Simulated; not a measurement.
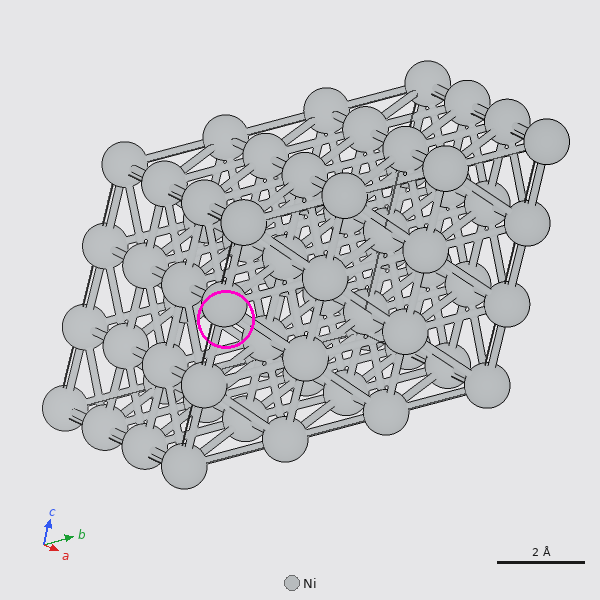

Ball-and-stick drawing of the structure, looking slightly off an axis. The edges of the supercell are marked. The host is Ni, in a cell of 27 sites, and the cell is neutral. A ring marks the defect's site.

### What kind of defect was put in?

A nickel vacancy. Around the empty site lie twelve Ni at about 2.5 Å.

Method used: unnamed code, DFT PBE, scalar-relativistic, plane waves, PAW. It ran with a basis cut at 420 eV, k-point mesh 7×7×7, Gaussian smearing of 0.1 eV, collinear spins.

### Is the defect magnetic?

Yes, a net moment of 16.4 μB per cell in this solution, though bands are partly filled on the k-mesh, so it needn't be a moment of the defect.

The atoms were relaxed in the host's cell with DFT PBE, scalar-relativistic, plane waves, PAW.

Time and hardware: the PBE relaxation behind this (26 atoms in its input) took 18 min on 4 threads of AMD EPYC (Zen 3), with a peak memory of 3.6 GiB. The machine was shared, and the program was a development build.
